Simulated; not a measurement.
**Ag: one change and its effect**

System: Ag (P2/m, 1 atom in the cell).
Method of run 1: DFT PBE, scalar-relativistic, plane waves, PAW, no spin polarisation.

The structure was made by swapping elements on the sites of another compound; it need not be a known phase. Text and figures count atoms from 1; the logs count them from 0 in places.

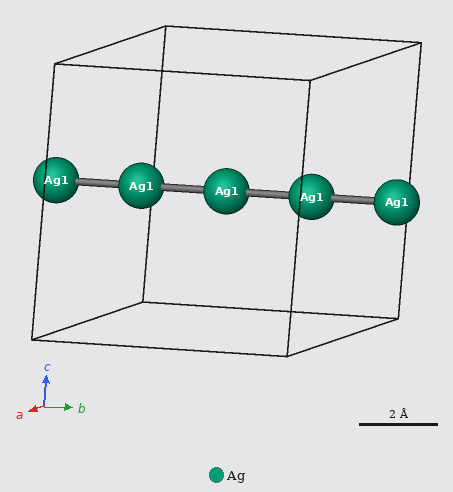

Figure 1. The structure as given in the input (ball-and-stick view of the 3 repeat of the cell, with the vacuum cut short, seen slightly off an axis; bonded neighbours outside the cell are drawn too; atoms are numbered from 1 in the order of the input). Near neighbours in the crystal (not all of them lie inside the picture): Ag has 2 Ag at 2.40 Å.

## Input file, run 1
```yaml
crystal:
  lattice:
    - [12.4021010423, 0.0, 0.0]
    - [0.0, 2.3991290711, 0.0]
    - [-4.9260277876, 0.0, 23.3066361709]
  atoms:
    - { symbol: Ag, position: [0.5, 0.5, 0.5] }
basis:
  ecutwfc: 420
kpoints:
  mp_grid: { grid: [4, 18, 2] }
hamiltonian:
  xc: pbe
scf:
  occupations: { method: gaussian, width: 0.1 }
output:
  forces: true
  stress: true
  eigenvalues: true
```

Command:
```bash
dft run input.yaml --threads 1 --pin off --max-ram 1331MiB --backend cpu --events-out ev --progress --plain --runs-dir out
```

Hardware: 1 thread of an Arm (aarch64) CPU, shared host.

## Output, shortened to warnings, some set-up lines, iterations and results (run 1)
```
Basis set: ecut = 420 eV, 13359 PW (Γ), exchange–correlation on 180×36×320 points (8 copies of the dense FFT grid, shifted against one another)
Symmetry: 4 space group operations
k-points: 60 of 144
Initial density: superposition of atomic densities (neutral atoms: chi_scale 0, normalization atom), corrected by the library's trained network
[...]
SCF iter   1: F=—  HF=-7588.984442 eV  |F-HF|=—  |Δ(HF+E_count)|=         —  Δρ=1.19e-3  dr2=7.98e-3  ethr=1.77e-3  ⟨swp⟩=6.8  Hψ=5686  notcnv=0
SCF iter   2: F=—  HF=-7588.986705 eV  |F-HF|=—  |Δ(HF+E_count)|=   2.26e-3  Δρ=5.63e-4  dr2=1.67e-3  ethr=4.20e-5  ⟨swp⟩=2.7  Hψ=2050  notcnv=0  defer=17
SCF iter   3: F=—  HF=-7588.986567 eV  |F-HF|=—  |Δ(HF+E_count)|=   1.38e-4  Δρ=2.17e-4  dr2=2.12e-4  ethr=8.79e-6  ⟨swp⟩=2.1  Hψ=1179  notcnv=0  defer=17
SCF iter   4: F=—  HF=-7588.986745 eV  |F-HF|=—  |Δ(HF+E_count)|=   1.79e-4  Δρ=3.67e-5  dr2=9.42e-6  ethr=1.11e-6  ⟨swp⟩=2.3  Hψ=1116  notcnv=0  defer=17
SCF iter   5: F=—  HF=-7588.986742 eV  |F-HF|=—  |Δ(HF+E_count)|=   3.50e-6  Δρ=9.04e-6  dr2=6.40e-7  ethr=4.96e-8  ⟨swp⟩=2.5  Hψ=1136  notcnv=0  defer=21
SCF iter   6: F=-7588.986742 eV  HF=-7588.986742 eV  |F-HF|=1.09e-9  |Δ(HF+E_count)|=   5.80e-9  Δρ=7.61e-7  dr2=2.66e-9  ethr=5.26e-10  ⟨swp⟩=15.1  Hψ=5399  notcnv=0
SCF 1 converged in 6 iterations: F = -7588.986742 eV  dr2 = 2.66e-9
SCF converged after 6 iterations
Free energy (F): -7588.986742 eV
Harris-Foulkes:  -7588.986742 eV  (|F-HF|=1.09e-9)
Internal energy: -7588.986742 eV  (E = F + TS)
E sigma→0 (E₀):  -7588.986742 eV
Entropy (-TS):   -0.000000 eV (-0.000 meV/atom)
Fermi energy:    -4.516398 eV
--- Per-component energies (eV) ---
  E_band       = -623.700525
  E_kinetic    = 530.328655
  E_local      = -10554.854140  (includes V_loc(G=0)·N_el)
  E_nonlocal   = 81.548387
  E_hartree    = 4984.142504
  E_xc         = -183.743598
  E_vxc        = -233.160143  (∫ρ·V_xc dr)
  E_paw        = -3904.429731  (= ΣΔE_a)
  E_vpaw       = -415.853137  (= ΣTr[D̂ρ^β])
  E_aug_tail   = 0.000315  (compensation charges beyond the density's cutoff)
  E_ewald      = 1458.020866
  E_smearing   = -0.000000  (= −TS)
  E_closure    = -0.000000  (closes the sum)
  Σ components = -7588.986742   (vs F -7588.986742, Δ=0.00e0)
--- Forces (eV/Å), atoms counted from 1 ---
  atom   1  Ag     0.00000000     0.00000000     0.00000000
  max |Σ_I F_I| component: 0.00e0 eV/Å
--- Stress (GPa, compression-positive) ---
       -0.000028      -0.000000      -0.000000
       -0.000000       1.107933      -0.000000
       -0.000000      -0.000000      -0.000028
  P = ⅓ Tr σ = 0.3693 GPa (3.693 kbar)
```

The input of run 2 differs as follows (lines with − go, lines with + come):
```diff
-  mp_grid: { grid: [4, 18, 2] }
+  mp_grid: { grid: [2, 8, 1] }
```

Predict how the results change.

The free energy of run 2 is 56.8 meV per atom higher, which measures how much it depends on this numerical setting. The SCF takes 8 iterations against 6. The irreducible k-points go from 60 to 10.

## Output, shortened to warnings, some set-up lines, iterations and results (run 2)
```
Basis set: ecut = 420 eV, 13359 PW (Γ), exchange–correlation on 180×36×320 points (8 copies of the dense FFT grid, shifted against one another)
Symmetry: 4 space group operations
k-points: 10 of 16
Initial density: superposition of atomic densities (neutral atoms: chi_scale 0, normalization atom), corrected by the library's trained network
[...]
SCF iter   1: F=—  HF=-7588.927413 eV  |F-HF|=—  |Δ(HF+E_count)|=         —  Δρ=1.11e-3  dr2=7.26e-3  ethr=1.77e-3  ⟨swp⟩=6.6  Hψ=909  notcnv=0
SCF iter   2: F=—  HF=-7588.930674 eV  |F-HF|=—  |Δ(HF+E_count)|=   3.26e-3  Δρ=1.54e-3  dr2=1.33e-2  ethr=3.82e-5  ⟨swp⟩=2.1  Hψ=357  notcnv=0  defer=4
SCF iter   3: F=—  HF=-7588.929845 eV  |F-HF|=—  |Δ(HF+E_count)|=   8.29e-4  Δρ=1.93e-4  dr2=1.92e-4  ethr=3.82e-5  ⟨swp⟩=2.3  Hψ=269  notcnv=0  defer=4
SCF iter   4: F=—  HF=-7588.929914 eV  |F-HF|=—  |Δ(HF+E_count)|=   6.94e-5  Δρ=2.45e-5  dr2=9.65e-6  ethr=1.01e-6  ⟨swp⟩=2.9  Hψ=244  notcnv=0  defer=4
SCF iter   5: F=—  HF=-7588.929926 eV  |F-HF|=—  |Δ(HF+E_count)|=   1.17e-5  Δρ=8.57e-6  dr2=8.79e-7  ethr=5.08e-8  ⟨swp⟩=2.0  Hψ=201  notcnv=0  defer=4
SCF iter   6: F=-7588.929930 eV  HF=-7588.929926 eV  |F-HF|=3.34e-6  |Δ(HF+E_count)|=   4.38e-7  Δρ=3.71e-6  dr2=6.83e-8  ethr=5.26e-10  ⟨swp⟩=14.5  Hψ=891  notcnv=0
SCF iter   7: F=-7588.929930 eV  HF=-7588.929930 eV  |F-HF|=2.50e-7  |Δ(HF+E_count)|=   3.11e-6  Δρ=1.21e-6  dr2=8.18e-9  ethr=3.59e-10  ⟨swp⟩=9.2  Hψ=696  notcnv=0
SCF iter   8: F=-7588.929930 eV  HF=-7588.929930 eV  |F-HF|=3.76e-9  |Δ(HF+E_count)|=   2.54e-7  Δρ=7.31e-7  dr2=4.39e-9  ethr=4.31e-11  ⟨swp⟩=7.0  Hψ=647  notcnv=0
SCF 1 converged in 8 iterations: F = -7588.929930 eV  dr2 = 4.39e-9
SCF converged after 8 iterations
an eigenvalue changed by more than its tolerance at an iteration that met the thresholds in force, so the SCF went on 2 times, its first undamped step at iteration 7: the last check found none over its tolerance
Free energy (F): -7588.929930 eV
Harris-Foulkes:  -7588.929930 eV  (|F-HF|=3.76e-9)
Internal energy: -7588.915825 eV  (E = F + TS)
E sigma→0 (E₀):  -7588.922877 eV
Entropy (-TS):   -0.014105 eV (-14.105 meV/atom)
Fermi energy:    -4.539505 eV
--- Per-component energies (eV) ---
  E_band       = -623.531360
  E_kinetic    = 530.360838
  E_local      = -10554.891954  (includes V_loc(G=0)·N_el)
  E_nonlocal   = 81.507335
  E_hartree    = 4984.211525
  E_xc         = -183.748176
  E_vxc        = -233.167098  (∫ρ·V_xc dr)
  E_paw        = -3904.376575  (= ΣΔE_a)
  E_vpaw       = -415.757347  (= ΣTr[D̂ρ^β])
  E_aug_tail   = 0.000315  (compensation charges beyond the density's cutoff)
  E_ewald      = 1458.020866
  E_smearing   = -0.014105  (= −TS)
  E_closure    = -0.000000  (closes the sum)
  Σ components = -7588.929930   (vs F -7588.929930, Δ=0.00e0)
--- Forces (eV/Å), atoms counted from 1 ---
  atom   1  Ag     0.00000000     0.00000000     0.00000000
  max |Σ_I F_I| component: 0.00e0 eV/Å
--- Stress (GPa, compression-positive) ---
       -0.000028      -0.000000      -0.000002
       -0.000000       1.148695      -0.000000
       -0.000002      -0.000000      -0.000023
  P = ⅓ Tr σ = 0.3829 GPa (3.829 kbar)
```

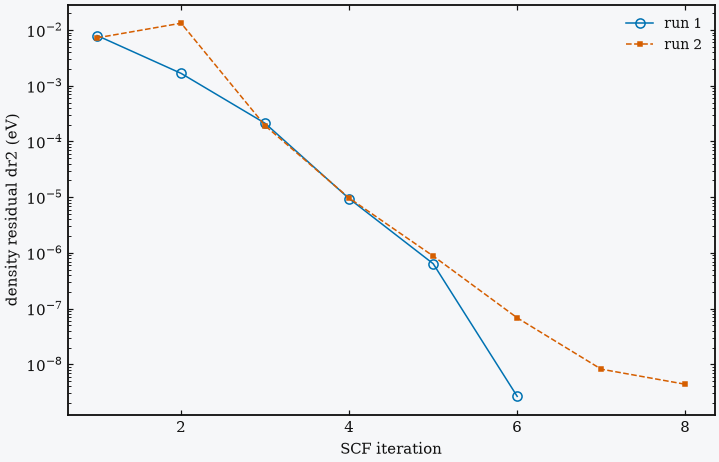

Figure 2. Convergence of the two runs: density residual dr2 against the SCF iteration. Run 1 takes 6 iterations in all, and run 2 takes 8.

## The two runs side by side

```csv
quantity,run 1,run 2
outcome,converged,converged
free energy per atom (eV),−7588.9867,−7588.9299
"energy per atom, smearing taken to zero (eV)",−7588.9867,−7588.9229
gap on the mesh (eV),0.00,0.00
pressure (GPa),0.37,0.38
largest force (eV/Å),0.000,0.000
SCF iterations,6,8
irreducible k-points,60,10
plane waves at Γ,13359,13359
wall time (shared host),57 s,19 s
```
